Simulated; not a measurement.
# Tl₂S₅: crystal structure

Tl₂S₅, orthorhombic, space group P2₁2₁2₁ (No. 19), a = 6.494 Å, b = 6.649 Å and c = 16.353 Å. The picture shows the structure after relaxing cell and atoms with PBEsol.

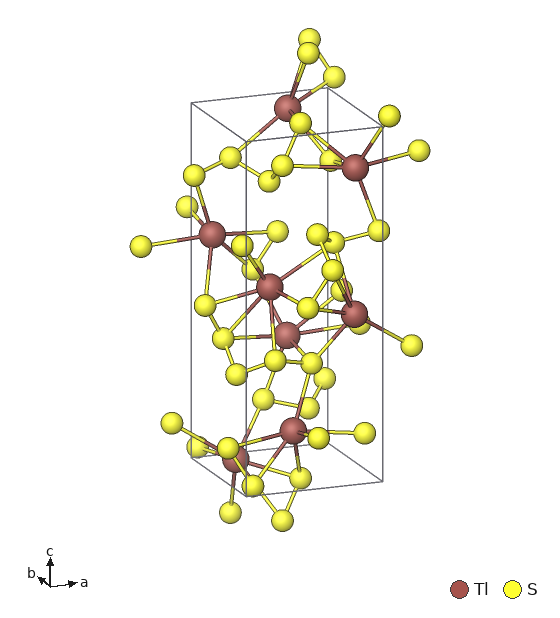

The frame is the conventional cell. Atoms beyond the cell are drawn where they complete the neighbours of those inside.

Around each Tl lie six S, 2.99–3.45 Å away. Taken together, the bonds run through the whole crystal in three dimensions.

The conventional cell holds 4 formula units in 706.1 Å³, which makes a density of 5.35 g/cm³. Whether Tl₂S₅ takes this structure at room conditions isn't tested here.

Measured cost: 15 min on 4 threads of Arm Neoverse N1, shared host (cell relaxation, PBEsol, Tl2S5, 28 atoms, k-mesh 4×4×2, cutoff 420 eV).
